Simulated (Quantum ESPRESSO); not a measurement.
# BAs (F-43m): zone-centre phonons

Aim: the zone-centre modes of BAs (F-43m).

Method: DFT LDA, scalar-relativistic, plane waves, GBRV ultrasoft pseudopotentials, in Quantum ESPRESSO 7.5.

Experimental background.

For BAs, zinc blende (CVT-grown single crystal, 100 K), “Thermal expansion coefficients of high thermal conducting BAs and BP materials” (2019, arxiv:1906.04101) gives, by single-crystal XRD (Mo K-alpha): lattice constant a (cubic a at 100 K) 4.7741 ± 0.0015 Å.

For BAs, zinc blende (single crystal grown by chemical vapor transport, 300 K), “Basic Physical Properties of Cubic Boron Arsenide” (2019, arxiv:1911.11281) gives, by UV-visible absorption: band gap (indirect optical gap from absorption edge) 1.82 eV [room-temperature optical absorption edge, not a zero-temperature fundamental gap].

Most raw output is cut from this account.

### 1. Starting point

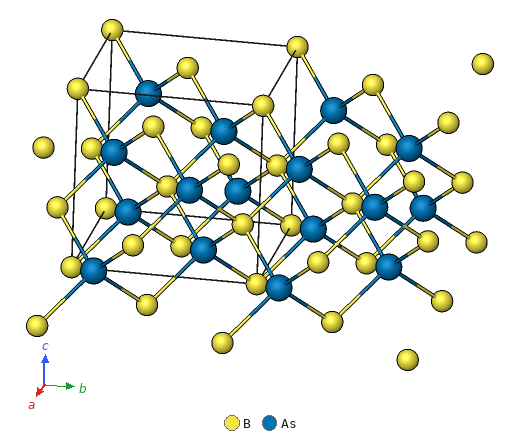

The cell as given, slightly off an axis (boron yellow, arsenic blue). 2×2×1 cells are drawn. This picture shows the conventional cell, with its axes. Bonds to atoms that aren't drawn are left out. Some periodic images of atoms are drawn too.

### 2. A probe with smearing

Before anything dear is run, a loose run with smearing shows whether this is a metal and how far the cell is from rest.

File probe.in:

```
&CONTROL
  calculation = 'scf'
  prefix      = 'x'
  outdir      = './tmp'
  pseudo_dir  = './pseudo'
  tprnfor     = .true.
  tstress     = .true.
  verbosity   = 'high'
/
&SYSTEM
  ibrav       = 0
  nat         = 2
  ntyp        = 2
  ecutwfc     = 40.0
  ecutrho     = 240.0
  occupations = 'smearing'
  smearing    = 'gaussian'
  degauss     = 0.01
/
&ELECTRONS
  conv_thr         = 1.0d-07
  mixing_beta      = 0.7
  electron_maxstep = 100
/
ATOMIC_SPECIES
 B      10.8100  B.upf
 As     74.9216  As.upf
CELL_PARAMETERS angstrom
     0.000000000    2.388500000    2.388500000
     2.388500000    0.000000000    2.388500000
     2.388500000    2.388500000    0.000000000
ATOMIC_POSITIONS crystal
 B      0.000000000   0.000000000   0.000000000
 As     0.250000000   0.250000000   0.250000000
K_POINTS automatic
 6 6 6 0 0 0
```

On the command line:

```bash
$ OMP_NUM_THREADS=1 mpirun -n 4 pw.x -nk 4 -in probe.in > probe.out
```

Wall time 1.9 s (4 MPI ranks of Intel Xeon Platinum 8375C at 2.90GHz (Ice Lake), shared host).

This step gave:

```yaml
volume_per_atom: 13.63 Å³
pressure: -2.55 GPa
gap_on_the_k_mesh: 1.222 eV
```

A gap of 1.2 eV opens on this mesh, so the crystal is taken as an insulator; the start stands at -2.5 GPa.

### 3. Relaxing the cell and atoms

The relaxation runs at a cutoff a fifth above that of the response, since stress converges more slowly with the basis than frequencies do. Forces and stress are brought to rest with tight thresholds.

File relax.in:

```
&CONTROL
  calculation   = 'vc-relax'
  prefix        = 'x'
  outdir        = './tmp'
  pseudo_dir    = './pseudo'
  tprnfor       = .true.
  tstress       = .true.
  forc_conv_thr = 2.0d-05
  etot_conv_thr = 1.0d-07
  nstep         = 40
/
&SYSTEM
  ibrav       = 0
  nat         = 2
  ntyp        = 2
  ecutwfc     = 48
  ecutrho     = 288.0
  occupations = 'fixed'
  nbnd        = 6
/
&ELECTRONS
  conv_thr         = 1.0d-11
  mixing_beta      = 0.7
  electron_maxstep = 100
/
&IONS
/
&CELL
  press_conv_thr = 0.2
/
ATOMIC_SPECIES
 B      10.8100  B.upf
 As     74.9216  As.upf
CELL_PARAMETERS angstrom
     0.000000000    2.388500000    2.388500000
     2.388500000    0.000000000    2.388500000
     2.388500000    2.388500000    0.000000000
ATOMIC_POSITIONS crystal
 B      0.000000000   0.000000000   0.000000000
 As     0.250000000   0.250000000   0.250000000
K_POINTS automatic
 8 8 8 0 0 0
```

On the command line:

```bash
$ OMP_NUM_THREADS=1 mpirun -n 4 pw.x -nk 4 -in relax.in > relax.out
```

It took 9.4 s on 4 MPI ranks; 37 s of CPU time.

Step by step:

| step | energy less that of the first step (eV) | largest force (eV/Å) | pressure (GPa) | volume (Å³) |
| --- | --- | --- | --- | --- |
| 1 | 0.0000 | 0.0000 | -2.62 | 27.25 |
| 2 | -0.0038 | 0.0000 | -0.75 | 26.89 |
| 3 | -0.0041 | 0.0000 | 0.02 | 26.75 |
| 4 | -0.0041 | 0.0000 | 0.00 | 26.75 |
| 5 | -0.0039 | 0.0000 | 0.01 | 26.75 |

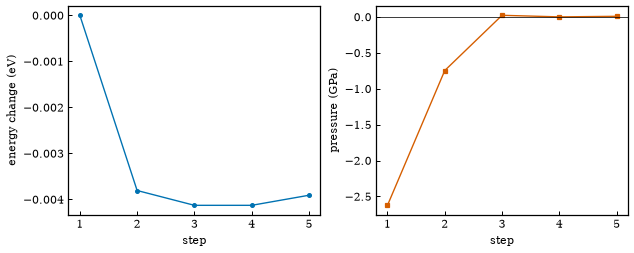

Energy and pressure along the relaxation.

| conventional cell, symmetrised | before | after | change |
| --- | --- | --- | --- |
| a (Å) | 4.777 | 4.748 | -0.6 % |
| b (Å) | 4.777 | 4.748 | -0.6 % |
| c (Å) | 4.777 | 4.748 | -0.6 % |
| volume (Å³/atom) | 13.63 | 13.38 | -1.8 % |

Final coordinates:

```cif
data_structure
_symmetry_space_group_name_H-M 'P 1'
_symmetry_Int_Tables_number 1
_cell_length_a 3.3570
_cell_length_b 3.3570
_cell_length_c 3.3570
_cell_angle_alpha 60.000
_cell_angle_beta 60.000
_cell_angle_gamma 60.000
_cell_volume 26.75
loop_
_atom_site_label
_atom_site_type_symbol
_atom_site_fract_x
_atom_site_fract_y
_atom_site_fract_z
_atom_site_occupancy
B1 B 0.00000 0.00000 0.00000 1
As2 As 0.25000 0.25000 0.25000 1
```

The last row of the table of steps is pw.x's closing run on a basis chosen anew for the final cell, so its energy can jump.

This step gave:

| Property | Result |
| --- | --- |
| volume per atom | 13.38 Å³ |
| pressure | 0.008 GPa |
| gap on the k-mesh | 1.119 eV |

The volume changes by -1.8 % from the cell with which this run began.

### 4. Ground state

The response is built on this ground state, so it is converged far tighter than an energy would need. With a gap, occupations are fixed, which also allows the response to an electric field.

File scf.in:

```
&CONTROL
  calculation = 'scf'
  prefix      = 'x'
  outdir      = './tmp'
  pseudo_dir  = './pseudo'
  tprnfor     = .true.
  tstress     = .true.
/
&SYSTEM
  ibrav       = 0
  nat         = 2
  ntyp        = 2
  ecutwfc     = 40.0
  ecutrho     = 240.0
  occupations = 'fixed'
  nbnd        = 6
/
&ELECTRONS
  conv_thr         = 1.0d-12
  mixing_beta      = 0.7
  electron_maxstep = 100
/
ATOMIC_SPECIES
 B      10.8100  B.upf
 As     74.9216  As.upf
CELL_PARAMETERS angstrom
     0.000000000    2.373788356    2.373788356
     2.373788356    0.000000000    2.373788356
     2.373788356    2.373788356    0.000000000
ATOMIC_POSITIONS crystal
 B      0.000000000   0.000000000   0.000000000
 As     0.250000000   0.250000000   0.250000000
K_POINTS automatic
 8 8 8 0 0 0
```

On the command line:

```bash
$ OMP_NUM_THREADS=1 mpirun -n 4 pw.x -nk 4 -in scf.in > scf.out
```

It took 2.7 s on 4 MPI ranks; 10 s of CPU time.

Numbers from this step:

```yaml
pressure: 0.042 GPa
```

The cell stands at 0.042 GPa, close enough for phonons.

### 5. Zone-centre response

At q = 0 one unit cell holds all displacements; symmetry groups them into irreducible representations that are solved one by one. The response to a field gives ε∞ and the Born charges, which polar modes need.

File ph.in:

```
phonons
&INPUTPH
  prefix = 'x'
  outdir = './tmp'
  fildyn = 'g.dyn'
  tr2_ph = 1.0d-18
  epsil  = .true.
/
0.000000000000 0.000000000000 0.000000000000
```

On the command line:

```bash
$ OMP_NUM_THREADS=1 mpirun -n 4 ph.x -nk 4 -in ph.in > ph.out
```

It took 13 s on 4 MPI ranks.

Read from the output:

```
miss of the charge sum rule                                       : 0.08589 e
largest acoustic frequency at the zone centre before the sum rule : -8.28 cm⁻¹
highest optical zone-centre mode (no LO-TO term)                  : 702.3 cm⁻¹
lowest optical zone-centre mode                                   : 702.3 cm⁻¹
mean high-frequency dielectric constant                           : 10.08
largest Born charge in size (third of the trace)                  : 0.5695 e
```

Born charge (rows field, columns displacement), before the sum rule (e), principal values of the symmetric part by kind of site:

| atom | atoms with these values | low | middle | high | mean |
| --- | --- | --- | --- | --- | --- |
| B1 | 1 | -0.5695 | -0.5695 | -0.5695 | -0.5695 |
| As2 | 1 | 0.4836 | 0.4836 | 0.4836 | 0.4836 |

In full for As2:

```
0.4836 0.0000 0.0000
0.0000 0.4836 0.0000
0.0000 0.0000 0.4836
```

High-frequency dielectric tensor:

```
10.08  0.00  0.00
 0.00 10.08  0.00
 0.00  0.00 10.08
```

The acoustic modes at Γ come out as far as 8.3 cm⁻¹ from zero, where they should vanish, a small numerical error; the Born charges miss their sum rule by 0.086 e, too much: mesh or cutoff is short for the field response.

### 6. Zone-centre analysis

A rigid shift of the crystal must cost nothing, but grids and finite bases break this; the acoustic sum rule is imposed before the matrix is diagonalised again. With Born charges the intensities follow, and the static dielectric tensor.

File dynmat.in:

```
&INPUT
  fildyn = 'g.dyn'
  asr    = 'simple'
  fileig = 'dynmat.eig'
  lperm  = .true.
/
```

On the command line:

```bash
$ dynmat.x -in dynmat.in > dynmat.out
```

The job ended after 0.63 s (1 thread).

Read from the output:

| Property | Result |
| --- | --- |
| highest optical zone-centre mode (no LO-TO term) | 702.4 cm⁻¹ |
| lowest optical zone-centre mode | 702.4 cm⁻¹ |
| mean static dielectric constant | 10.19 |

Unit eigenvectors of the mass-weighted matrix after the sum rule; no LO-TO term. The modes at Γ (shares of kinetic energy by element, %):

| mode | frequency (cm⁻¹) | symmetry | B % | As % |
| --- | --- | --- | --- | --- |
| 1 | 0.0 | acoustic | 13 | 87 |
| 2 | 0.0 | acoustic | 13 | 87 |
| 3 | 0.0 | acoustic | 13 | 87 |
| 4 | 702.4 | T2 | 87 | 13 |
| 5 | 702.4 | T2 | 87 | 13 |
| 6 | 702.4 | T2 | 87 | 13 |

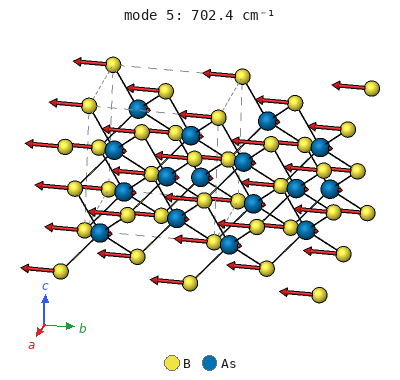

Displacement patterns of mode 5 at Γ; arrows are exaggerated. Bonds to atoms that aren't drawn are left out. 2×2×1 conventional cells are drawn. Some periodic images of atoms are drawn too.

Degenerate modes summed, no LO-TO term. Infrared lines, with heights relative to the strongest:

| position (cm⁻¹) | lines merged | label | IR intensity, relative |
| --- | --- | --- | --- |
| 702 | 3 | T2 | 100 |

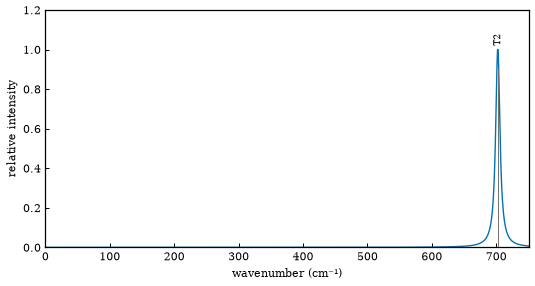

The infrared spectrum, broadened with Lorentzians of width 8 cm⁻¹; bars mark the lines.

Static dielectric tensor (ions relaxed, fixed cell):

```
10.19  0.00  0.00
 0.00 10.19  0.00
 0.00  0.00 10.19
```

The rule moves no optical mode by more than 0.1 cm⁻¹.

### 7. Modes along a direction of q (1 0 0)

A longitudinal polar mode sets up a macroscopic field that stiffens it; the term hangs on the direction from which q goes to zero.

File dynmat.in:

```
&INPUT
  fildyn = 'g.dyn'
  asr    = 'simple'
  fileig = 'dynmat.eig'
  q(1)   = 1.0
  q(2)   = 0.0
  q(3)   = 0.0
/
```

On the command line:

```bash
$ dynmat.x -in dynmat.in > dynmat.out
```

It took 0.6 s on 1 thread.

Read from the output:

```
highest mode moved by the LO-TO term : 706.2 cm⁻¹
```

Zone-centre frequencies as printed; negative means imaginary. Modes:

| mode | frequency (cm⁻¹) |
| --- | --- |
| 1 | 0 |
| 2 | 0 |
| 3 | 0 |
| 4 | 702.4 |
| 5 | 702.4 |
| 6 | 706.2 |

The field moves one mode, from 702 to 706 cm⁻¹; the others stay.

### 8. Results

```
space group after relaxation                                                            : F-43m
volume per atom                                                                         : 13.4 Å³
gap on the k-mesh                                                                       : 1.12 eV
highest optical zone-centre mode (no LO-TO term)                                        : 702.4 cm⁻¹
highest mode moved by the LO-TO term (probably not converged in the k mesh)             : 706.2 cm⁻¹
mean high-frequency dielectric constant (probably not converged in the k mesh)          : 10.1
largest Born charge in size (third of the trace) (probably not converged in the k mesh) : 0.570 e
mean static dielectric constant (probably not converged in the k mesh)                  : 10.2
imaginary optical modes at the zone centre (no q mesh in this session)                  : none
```

**Reading.** At the LDA level the optical modes of BAs (F-43m) at the zone centre (no LO-TO term) lie at 702 cm⁻¹. Along the directions run, the highest mode that the macroscopic field moves lies at 706 cm⁻¹. Lattice motion raises the mean dielectric constant from 10.08 to 10.19. The Born charges miss their sum rule by 0.086 e, a sign that the k mesh or the cutoff is short for the field response. ε∞, the Born charges and what follows from them are probably not converged in the k mesh. The Lyddane-Sachs-Teller relation holds: (ωLO/ωTO)² is 1.01 and ε₀/ε∞ is 1.01. Left out of this account: PBE with GBRV ultrasoft, since it is gradient-corrected and no frozen-mode check or second program bears its response out; PBEsol with GBRV ultrasoft, since it is gradient-corrected and no frozen-mode check or second program bears its response out. What is said of the levels holds for those shown. These are harmonic frequencies at zero temperature: anharmonic shifts and linewidths and thermal expansion are left out.

Comparison with the measured values:

| quantity | measured | LDA GBRV ultrasoft, Quantum ESPRESSO |
| --- | --- | --- |
| lattice constant a (Å) | 4.7741 | 4.748 (-0.6 %) |
| band gap (gap on the k-mesh) (eV) | 1.82 | 1.12 (-0.70 eV) |

Measured values from arxiv:1906.04101 (2019) and arxiv:1911.11281 (2019).

How well it matches: The lattice constant a is off by -0.6 %: good agreement. The band gap is off by -0.70 eV. Local and semilocal functionals usually give gaps below the measured ones. The computed gap is read on a k-mesh, which can miss the band edges. An optical gap can lie under the band gap by the exciton's binding. Zero-point and thermal motion shift the measured gap. The grades are ours: good and fair within 0.7 and 1.5 % for the lattice constant a. Zero-point motion and thermal expansion (measured at up to 100 K) are not in the computed lattice constants. Limits of convergence are named above.

[Host names and launcher messages were left out of these logs when they were recorded.]

[Logs are printed without paths, hosts, clocks, repeated set-up lines and the standing remarks that a program may print on its own settings, such as how far it seeks lower states.]

[Hosts, paths, dates, database ids (printed as entryN), source tags and the programs' standing remarks are cut or masked in the printed files.]
